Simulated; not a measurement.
# Zone-centre vibrations of TlCl

TlCl in the cubic space group Pm3̄m; a = 3.694 Å. The modes were computed with LDA by linear response, at the computed lattice constants. Each line is drawn with a width of 4 cm⁻¹, chosen for the plot; the lines are those of transverse modes, and the longitudinal ones of polar modes lie higher.

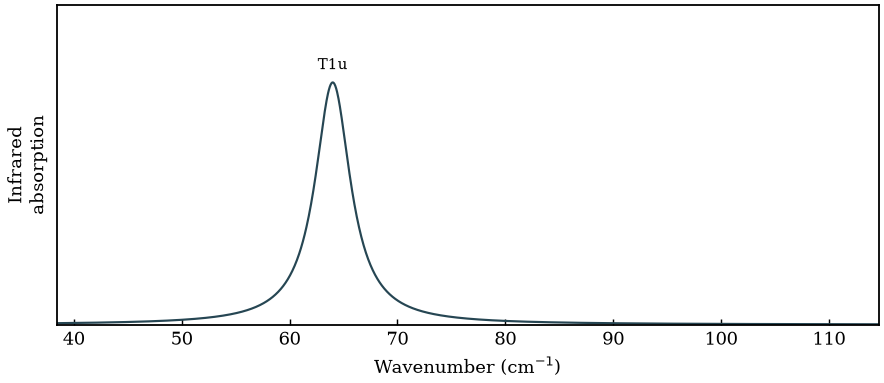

With two atoms in the primitive cell there are 3 optical modes. The two transverse ones lie at 64.0 cm⁻¹; the longitudinal one is lifted by its electric field. So soft a polar mode, at 64 cm⁻¹, depends strongly on volume and functional: the crystal is close to becoming ferroelectric. The vibrations raise the dielectric constant from 6.33 (electrons alone) to 43.5. By the Lyddane–Sachs–Teller relation the longitudinal partner of the single infrared mode then lies at 168 cm⁻¹.

The lowest polar modes of TlCl at the zone centre depend strongly on volume, functional and k-points, so their values here are no measure of the real ones.

Run time: 8.4 s on 4 threads of Arm Neoverse V2, shared host (DFPT phonons, LDA, TlCl, 2 atoms, k-mesh 8×8×8, cutoff 420 eV).
